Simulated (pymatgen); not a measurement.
# What a change of the lattice constants does to the lines of LiCo₂O₄

LiCo₂O₄, triclinic, space group P1 (No. 1), with a = 2.883 Å, b = 5.062 Å, c = 5.548 Å, α = 97.5°, β = 103.9° and γ = 92.1° (computed by DFT). Kinematic patterns for Cu Kα₁ radiation (1.5406 Å), computed for this cell and for copies with all axes scaled by −2.0 % and −1.0 %.

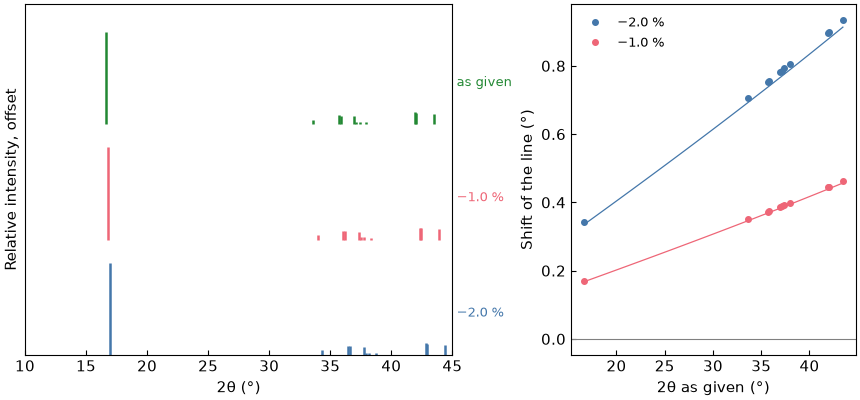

When every axis shrinks by 2.0 %, (001) at 16.62° moves by 0.34° and (112̄) at 43.46° by 0.93°. Differentiating Bragg's law gives Δ(2θ) = −2 tan θ · Δd/d (the curves on the right), so the same strain shifts lines at high angles most. That's why lattice constants are best taken from them. The run says nothing on whether this crystal structure is the stable one.

Measured cost of the runs behind these results (pymatgen, X-ray powder pattern, LiCo2O4): 2 runs, 1.3 s each, on 1 thread of Arm Neoverse V2, shared host.
